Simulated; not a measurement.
**GaS (layers cut from the bulk crystal): the gap up the ladder of methods**

Wanted: a ladder of band gaps for GaS (layers cut from the bulk crystal), from density functionals to G0W0.

Calculated with an electronic-structure code; density functionals, hybrids and G0W0, plane waves, PAW.

### Step 1. Starting point

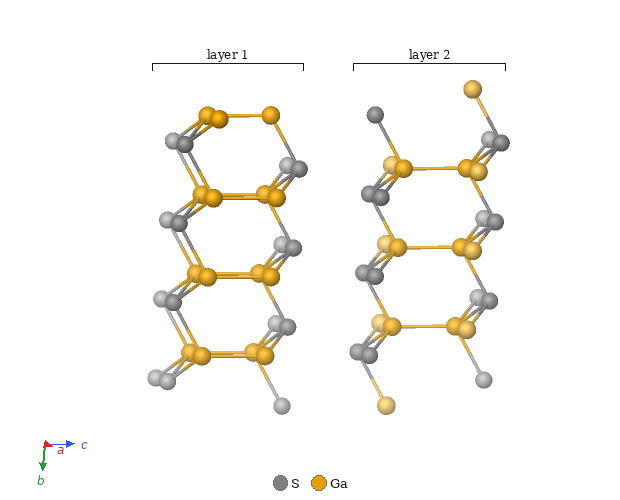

Start, viewed from the side, with the c axis across the page; sulfur grey, gallium orange. 1×3×1 cells are drawn. Some periodic images of atoms are drawn too.

The cell holds 8 atoms: 4 S and 4 Ga. Cell: a = 3.546 Å, b = 3.546 Å, c = 47.400 Å, α = 90.0°, β = 90.0°, γ = 120.0°. It derives from GaS. Regions: layer 1, 4 atoms (2 S and 2 Ga); layer 2, 4 atoms (2 S and 2 Ga). Vacuum lies along c.

Structure file:

```cif
data_structure
_symmetry_space_group_name_H-M 'P 1'
_symmetry_Int_Tables_number 1
_cell_length_a 3.5464
_cell_length_b 3.5464
_cell_length_c 47.4000
_cell_angle_alpha 90.000
_cell_angle_beta 90.000
_cell_angle_gamma 120.000
_cell_volume 516.28
loop_
_atom_site_label
_atom_site_type_symbol
_atom_site_fract_x
_atom_site_fract_y
_atom_site_fract_z
_atom_site_occupancy
S1 S 0.76195 0.23805 0.37226 1
Ga2 Ga 0.09528 0.90472 0.39530 1
Ga3 Ga 0.09528 0.90472 0.44632 1
S4 S 0.42862 0.57138 0.46928 1
S5 S 0.09528 0.90472 0.53072 1
Ga6 Ga 0.42862 0.57138 0.55368 1
Ga7 Ga 0.42862 0.57138 0.60470 1
S8 S 0.76195 0.23805 0.62774 1
```

The structure was relaxed with PBEsol-D3(BJ). At the settings of the band run the largest force is still 0.06 eV/Å. The runs that relaxed it are not among those shown. The Coulomb interaction is cut off across the vacuum.

The logs state that the PAW files were generated under PBE.

### Step 2. PBEsol on the 6×6×1 mesh

Levels along a band path and on the mesh show where this functional puts the band edges.

This step: DFT, PBEsol, plane waves, PAW; PAW set soft_1.

input.yaml

```yaml
crystal:
  lattice:
    - [3.5464086612, 0.0, 0.0]
    - [-1.7732043306, 3.0712799928, 0.0]
    - [0.0, 0.0, 47.4]
  atoms:
    - { symbol: S, position: [0.7619484638, 0.2380515363, 0.3722619839] }
    - { symbol: Ga, position: [0.0952817971, 0.9047182029, 0.3952999891] }
    - { symbol: Ga, position: [0.0952817971, 0.9047182029, 0.4463243284] }
    - { symbol: S, position: [0.4286151304, 0.5713848696, 0.4692752707] }
    - { symbol: S, position: [0.0952817971, 0.9047182029, 0.5307247293] }
    - { symbol: Ga, position: [0.4286151304, 0.5713848696, 0.5536756716] }
    - { symbol: Ga, position: [0.4286151304, 0.5713848696, 0.6047000109] }
    - { symbol: S, position: [0.7619484638, 0.2380515363, 0.6277380161] }
  periodic: [true, true, false]
kpoints:
  mp_grid: { grid: [6, 6, 1] }
  band_path:
    path:
      - [0, 0, 0]
      - [0.5, 0, 0]
      - [0.3333333333333, 0.3333333333333, 0]
      - [0, 0, 0]
    npoints: 10
hamiltonian:
  xc: pbesol
  pseudopotentials: { kind: paw, paw: { folder: soft_1 }, xc_functional: pbe }
scf:
  occupations: { method: fermi_dirac, width: 0.02 }
  n_extra_bands: 6
output:
  eigenvalues: true
  forces: true
  stress: true
  write_density: true
  write_potential: true
  elf: true
  volumetric_format: npy
```

Started as:

```
dft run input.yaml --threads 4 --pin off --max-ram 17510MiB --backend cpu --events-out ev --progress --plain --runs-dir out
```

Numbers of over 12 decimals in the logs are rounded to 6 here.

The log of the run:

```text
scf.n_extra_bands = 6 over 38 filled bands (N_el = 76.0): the run solves 44 bands
Engine: dft, aarch64-unknown-linux-gnu
Pseudopotentials: kind: paw
Pseudopotential: S, paw, valence charge 6, recommended cutoff 420 eV (normal), soft_1/S.paw
Pseudopotential: Ga, paw, valence charge 13, recommended cutoff 420 eV (normal), soft_1/Ga.paw
Functional definition: PBEsol
  exchange = pbesol_x
  correlation = pbesol_c
Crystal: 8 atoms, lattice volume = 516.281 Å³
Basis set: ecut = 420 eV, 9957 PW (Γ), exchange–correlation on 48×48×640 points (8 copies of the dense FFT grid, shifted against one another)
Bands: 44, of which v1, the nominal top of the filled ones, is band 38 counted from 1 (37 counted from 0)
Symmetry: 12 space group operations
Space group: P-3m1 (ITA 164), of the structure as read, at distance tolerance 8.0e-5 Å
k-points: 7 of 36
Non-local potential: S, projectors of the file, l = 0: 2, l = 1: 2, l = 2: 1
Non-local potential: Ga, projectors of the file, l = 0: 2, l = 1: 2, l = 2: 3, l = 3: 1
PAW form: soft (Blöchl's): semilocal exchange-correlation on the pseudo side does not see the compensation charge
PAW frozen core: S, regenerated for the run's functional, and the local potential with it (the file was generated under x = pbe(κ = 0.804, μ = 0.219515), c = pbe(β = 0.066725))
PAW frozen core: Ga, regenerated for the run's functional, and the local potential with it (the file was generated under x = pbe(κ = 0.804, μ = 0.219515), c = pbe(β = 0.066725))
PAW one-centre angular grid: S, 110 points (default); XC on 64 Gauss nodes
PAW one-centre angular grid: Ga, 590 points (default); XC on 64 Gauss nodes
Initial density: superposition of atomic densities (neutral atoms: chi_scale 0, normalization atom)
Initial wavefunctions: pseudopotential atomic-orbital guess
Functional: x = pbesol(κ = 0.804, μ = 0.123457), c = pbesol(β = 0.046)
SCF iter   1: F=—  HF=-18518.352749 eV  |F-HF|=—  |Δ(HF+E_count)|=         —  Δρ=2.43e-2  dr2=3.18e0  ethr=3.10e-3  ⟨swp⟩=16.0  Hψ=2005  notcnv=0
preconditioner: auto → Resta (q_TF=auto, 1.982 Å⁻¹)  ε∞=2.2  [insulator: Δε(μ)=2.349 eV  Ē_g=13.240 eV  σ=0.020 eV  W_gap=1.00  n_scr=28 (ndim 8)  ℏωp=14.2 eV  f_vac=0.667  D(μ)=0.00/eV (n_scr^D=0)  ε∞_Penn≈2.2  vacuum switching on, ρ_ref=1.3e-2 e/Å³]
SCF iter   2: F=—  HF=-18517.623231 eV  |F-HF|=—  |Δ(HF+E_count)|=   7.30e-1  Δρ=1.30e-2  dr2=6.32e-1  ethr=3.10e-3  ⟨swp⟩=4.3  Hψ=758  notcnv=0  defer=14
SCF iter   3: F=—  HF=-18517.563814 eV  |F-HF|=—  |Δ(HF+E_count)|=   5.94e-2  Δρ=5.40e-3  dr2=1.33e-1  ethr=8.31e-4  ⟨swp⟩=4.4  Hψ=718  notcnv=0  defer=14
SCF iter   4: F=—  HF=-18517.550118 eV  |F-HF|=—  |Δ(HF+E_count)|=   1.37e-2  Δρ=1.32e-3  dr2=6.38e-3  ethr=1.75e-4  ⟨swp⟩=3.1  Hψ=644  notcnv=0  defer=14
SCF iter   5: F=—  HF=-18517.550127 eV  |F-HF|=—  |Δ(HF+E_count)|=   8.90e-6  Δρ=2.78e-4  dr2=5.62e-4  ethr=8.39e-6  ⟨swp⟩=3.0  Hψ=760  notcnv=0  defer=14
SCF iter   6: F=—  HF=-18517.550076 eV  |F-HF|=—  |Δ(HF+E_count)|=   5.12e-5  Δρ=1.36e-4  dr2=4.11e-4  ethr=7.39e-7  ⟨swp⟩=2.9  Hψ=700  notcnv=0  defer=14
SCF iter   7: F=—  HF=-18517.550088 eV  |F-HF|=—  |Δ(HF+E_count)|=   1.17e-5  Δρ=8.27e-5  dr2=4.70e-5  ethr=5.41e-7  ⟨swp⟩=2.6  Hψ=449  notcnv=0  defer=14
SCF iter   8: F=—  HF=-18517.550175 eV  |F-HF|=—  |Δ(HF+E_count)|=   8.69e-5  Δρ=3.25e-5  dr2=5.76e-6  ethr=6.18e-8  ⟨swp⟩=2.3  Hψ=568  notcnv=0  defer=14
SCF iter   9: F=—  HF=-18517.550175 eV  |F-HF|=—  |Δ(HF+E_count)|=   5.25e-7  Δρ=6.53e-6  dr2=3.49e-7  ethr=7.58e-9  ⟨swp⟩=3.0  Hψ=787  notcnv=0  defer=14
SCF iter  10: F=-18517.550175 eV  HF=-18517.550175 eV  |F-HF|=2.44e-8  |Δ(HF+E_count)|=   3.01e-8  Δρ=1.84e-6  dr2=2.78e-8  ethr=1.32e-10  ⟨swp⟩=25.7  Hψ=3581  notcnv=0
SCF 1 converged in 10 iterations: F = -18517.550175 eV  dr2 = 2.78e-8
[...]
NSCF: frozen V_eff on 31 k-points
SCF converged after 10 iterations
Free energy (F): -18517.550175 eV
Harris-Foulkes:  -18517.550175 eV  (|F-HF|=2.44e-8)
Internal energy: -18517.550175 eV  (E = F + TS)
E sigma→0 (E₀):  -18517.550175 eV
Fermi energy:    -4.861752 eV
--- Per-component energies (eV) ---
  E_band       = -1221.994094
  E_kinetic    = 870.821315
  E_local      = -348034.169534  (includes V_loc(G=0)·N_el)
  E_nonlocal   = -229.035289
  E_hartree    = 174195.938535
  E_xc         = -603.535091
  E_vxc        = -554.657769  (∫ρ·V_xc dr)
  E_paw        = -10177.337305  (= ΣΔE_a)
  E_vpaw       = -1666.841724  (= ΣTr[D̂ρ^β])
  E_aug_tail   = -0.000842  (compensation charges beyond the density's cutoff)
  E_ewald      = 165456.068321
  E_core_change = 3.699714  (= ΣΔE_core)
  E_smearing   = -0.000000  (= −TS)
  E_closure    = 0.000000  (closes the sum)
  Σ components = -18517.550175   (vs F -18517.550175, Δ=0.00e0)
--- Forces (eV/Å), atoms counted from 1 ---
  atom   1  S      0.00000000    -0.00000000    -0.05934703
  atom   2  Ga     0.00000000    -0.00000000    -0.04385983
  atom   3  Ga     0.00000000     0.00000000    -0.02455219
  atom   4  S      0.00000000     0.00000000    -0.00424309
  atom   5  S      0.00000000    -0.00000000     0.00424309
  atom   6  Ga     0.00000000    -0.00000000     0.02455219
  atom   7  Ga     0.00000000     0.00000000     0.04385983
  atom   8  S      0.00000000     0.00000000     0.05934703
  max |Σ_I F_I| component: 2.54e-17 eV/Å
--- 2D stress c σ (N/m, compression-positive) ---
        2.588323      -0.000000       0.000000
       -0.000000       2.588323       0.000000
        0.000000       0.000000       0.000000
  P = ½ c Tr σ = 2.5883 N/m
--- Band table (eV; the first three rows and the last of 7) ---
  k-point 0: bands = [... 34 lower, -6.9237, -6.9237, -6.7449, -5.8859, -3.6636, -3.2700, -2.5572, -2.3942, ... 2 higher]
  k-point 1: bands = [... 34 lower, -7.3493, -7.2756, -6.4743, -5.9232, -2.7616, -2.6302, -1.9789, -1.9253, ... 2 higher]
  k-point 2: bands = [... 34 lower, -7.9719, -7.8750, -6.7159, -6.6094, -3.6406, -3.2900, -2.9291, -2.7307, ... 2 higher]
  k-point 6: bands = [... 34 lower, -8.2036, -8.1873, -7.5761, -7.5761, -3.2176, -2.9129, -2.9129, -2.5779, ... 2 higher]
```

Run time: 9.7 s. Hardware: 4 threads of Arm Neoverse V2, shared host; peak memory 0.99 GiB.

In the SCF lines HF is the Harris–Foulkes energy and dr2 the Hartree energy of the density residual, in eV; the loop may stop once dr2 is under the threshold and the program's other checks hold. Hψ counts applications of the Hamiltonian.

This step gave:

```
filled bands                    : 38
gap                             : 2.030 eV
valence top at                  : k = (0.100, 0.000, 0.000)
conduction bottom at            : M
least direct gap                : 2.222 eV
cell height                     : 47.40 Å
thickness between outer atoms   : 12.11 Å
ionisation potential (top face) : 5.859 eV
electron affinity (top face)    : 3.829 eV
```

Over mesh and path the gap is 2.030 eV, from k = (0.100, 0.000, 0.000) to k = (0.500, 0.000, 0.000). The least direct gap found is 2.222 eV, at k = Γ. On the 6×6×1 mesh alone the same run gives 2.057 eV, so that mesh misses an edge of PBEsol: 2.057 − 2.030 = +0.027 eV.

### Step 3. PBEsol+SOC on the 6×6×1 mesh

This run has two-component orbitals with spin-orbit coupling.

This step: DFT, PBEsol with spin-orbit coupling, plane waves, PAW; PAW set soft_1.

input.yaml, the sections that differ from step 2:

```yaml
kpoints:
  mp_grid: { grid: [6, 6, 1] }
  band_path:
    path:
      - [0.0, 0.0, 0.0]
      - [0.5, 0.0, 0.0]
      - [0.3333333333, 0.3333333333, 0.0]
      - [0.1, 0.0, 0.0]
    npoints: 1
hamiltonian:
  xc: pbesol
  pseudopotentials: { kind: paw_fr, paw: { folder: soft_1 }, xc_functional: pbe }
scf:
  occupations: { method: fixed }
  n_extra_bands: 12
magnetization:
  noncollinear: true
  spin_orbit: true
# crystal, output: as in step 2
```

The log of the run:

```text
[...]
non-collinear run that drives no moment, with spin-orbit: no starting moment large enough to seed its density (crystal.atoms[].spin), no starting occupations that ask for one, no magnetisation constraint and no magnetic field, so the semilocal B_xc is pinned to zero
Crystal: 8 atoms, lattice volume = 516.281 Å³
Basis set: ecut = 420 eV, 9957 PW (Γ), exchange–correlation on 48×48×640 points (8 copies of the dense FFT grid, shifted against one another)
Bands: 88, of which v1, the nominal top of the filled ones, is band 76 counted from 1 (75 counted from 0)
Symmetry: 12 space group operations + 12 with time reversal
[...]
k-points: 7 of 36
Projection manifold: j_resolved (fully-relativistic pseudo-atomic orbitals)
[...]
atom   4  S      0.00000000     0.00000000    -0.00562125
  atom   5  S     -0.00000000    -0.00000000     0.00562125
  atom   6  Ga     0.00000000    -0.00000000     0.02525857
  atom   7  Ga     0.00000000     0.00000000     0.04317720
  atom   8  S      0.00000000     0.00000000     0.05795218
  max |Σ_I F_I| component: 1.39e-17 eV/Å
--- 2D stress c σ (N/m, compression-positive) ---
        2.569824      -0.000000       0.000000
        0.000000       2.569824       0.000000
        0.000000       0.000000       0.000000
  P = ½ c Tr σ = 2.5698 N/m
--- Band table (eV; the first three rows and the last of 7) ---
  k-point 0: bands = [... 72 lower, -6.7374, -6.7374, -5.8835, -5.8835, -3.6629, -3.6629, -3.2696, -3.2696, ... 8 higher]
  k-point 1: bands = [... 72 lower, -6.4730, -6.4730, -5.9223, -5.9223, -2.7618, -2.7618, -2.6303, -2.6303, ... 8 higher]
  k-point 2: bands = [... 72 lower, -6.7152, -6.7152, -6.6086, -6.6086, -3.6405, -3.6405, -3.2899, -3.2899, ... 8 higher]
  k-point 6: bands = [... 72 lower, -7.5778, -7.5778, -7.5746, -7.5746, -3.2176, -3.2176, -2.9251, -2.9251, ... 8 higher]
[key lines of the parts left out:]
SCF converged after 10 iterations
Magnetization: |M| = 0.0000 μB,  M = (+0.0000, +0.0000, +0.0000) μB
Free energy (F): -18517.874914 eV
Fermi energy:    -5.883478 eV
```

It took 48 s on 4 threads; peak memory 2.8 GiB; 3.2 min of CPU time.

Numbers from this step:

| Quantity | Value |
| --- | --- |
| gap | 2.029 eV |
| valence top at | k = (0.100, 0.000, 0.000) |
| conduction bottom at | M |
| least direct gap | 2.221 eV |
| cell height | 47.40 Å |
| thickness between outer atoms | 12.11 Å |
| ionisation potential (top face) | 5.858 eV |
| electron affinity (top face) | 3.828 eV |

Over mesh and listed points the gap is 2.029 eV, from k = (0.100, 0.000, 0.000) to k = (0.500, 0.000, 0.000). The least direct gap found is 2.221 eV, at k = Γ. On the 6×6×1 mesh alone the same run gives 2.055 eV, so that mesh misses an edge of PBEsol+SOC: 2.055 − 2.029 = +0.026 eV. PBEsol+SOC against PBEsol: 2.029 − 2.030 = −0.001 eV, with the same mesh, set of files (read in its fully relativistic form for the spin-orbit run) and cutoff, and both edges at the same k points. The spin-orbit run sees mesh and listed points alone, so its gap is an upper bound: the coupling can move an edge off these points, and the change over the zone, its sign included where it is small, is not known.

### Step 4. HSE06 on the 6×6×1 mesh

HSE06 mixes in a quarter of exact exchange at short range.

This step: DFT, HSE06, plane waves, PAW; PAW set soft_1.

Changes to input.yaml since step 3:

```diff
@@ -25,17 +25,8 @@
 hamiltonian:
-  xc: pbesol
-  pseudopotentials: { kind: paw_fr, paw: { folder: soft_1 }, xc_functional: pbe }
+  xc: hse06
+  pseudopotentials: { kind: paw, paw: { folder: soft_1 } }
 scf:
   occupations: { method: fixed }
-  n_extra_bands: 12
-magnetization:
-  noncollinear: true
-  spin_orbit: true
+  n_extra_bands: 6
 output:
   eigenvalues: true
-  forces: true
-  stress: true
-  write_density: true
-  write_potential: true
-  elf: true
-  volumetric_format: npy
```

The log of the run:

```text
[...]
davidson cushion auto → on  (no smearing: the cushion is to keep the highest requested band from converging to the state above it; pin scf.eigensolver.cushion to override)
Crystal: 8 atoms, lattice volume = 516.281 Å³
Basis set: ecut = 420 eV, 9957 PW (Γ)
Bands: 44, of which v1, the nominal top of the filled ones, is band 38 counted from 1 (37 counted from 0)
Symmetry: 12 space group operations
[...]
k-points: 7 of 36
[...]
k-point 0: bands = [... 34 lower, -7.6104, -7.6104, -7.3387, -6.4437, -3.1242, -2.7500, -1.9882, -1.8153, ... 2 higher]
  k-point 1: bands = [... 34 lower, -8.0613, -7.9855, -7.0813, -6.5092, -2.2409, -2.1006, -1.4403, -1.4066, ... 2 higher]
  k-point 2: bands = [... 34 lower, -8.7336, -8.6326, -7.3259, -7.2311, -3.3071, -2.9204, -2.4572, -2.2004, ... 2 higher]
  k-point 6: bands = [... 34 lower, -9.0373, -9.0228, -8.2354, -8.2354, -2.9199, -2.6064, -2.6064, -2.2778, ... 2 higher]
  the weakly bound empty levels are not read free of the cell's end (exact_exchange)
[key lines of the parts left out:]
Free energy (F): -18749.755459 eV
Fermi energy:    -6.443652 eV
```

The job ended after 3.6 min (4 threads; peak memory 9 GiB; 14 min of CPU time).

This step gave:

```yaml
gap: 2.849 eV
valence_top_at: k = (0.100, 0.000, 0.000)
conduction_bottom_at: M
least_direct_gap: 3.319 eV
ionisation_potential_top_face: 6.434 eV
electron_affinity_top_face: 3.585 eV
exact_exchange_fraction: 0.25
```

Over mesh and listed points the gap is 2.849 eV, from k = (0.100, 0.000, 0.000) to k = (0.500, 0.000, 0.000). The least direct gap found is 3.319 eV, at k = Γ. On the 6×6×1 mesh alone the same run gives 2.859 eV, so that mesh misses an edge of HSE06: 2.859 − 2.849 = +0.010 eV. HSE06 against PBEsol: 2.849 − 2.030 = +0.819 eV, with the same mesh, files and cutoff, and both edges at the same k points.

(Part 1 of 2 ends here.)

[Paths, hosts, dates, memory and timing lines, banners, echoed tables and standing remarks are left out of the program output.]

[Logs are printed without paths, hosts, clocks, repeated set-up lines and the standing remarks that a program may print on its own settings, such as how far it seeks lower states.]

[Runs of the session that timed out or met a known fault of the program may be left out.]

[Cells called generated may have been cut or substituted from an entry of the Crystallography Open Database or the Materials Project.]

[Hosts, paths, dates, database ids (printed as entryN), source tags and the programs' standing remarks are cut or masked in the printed files.]
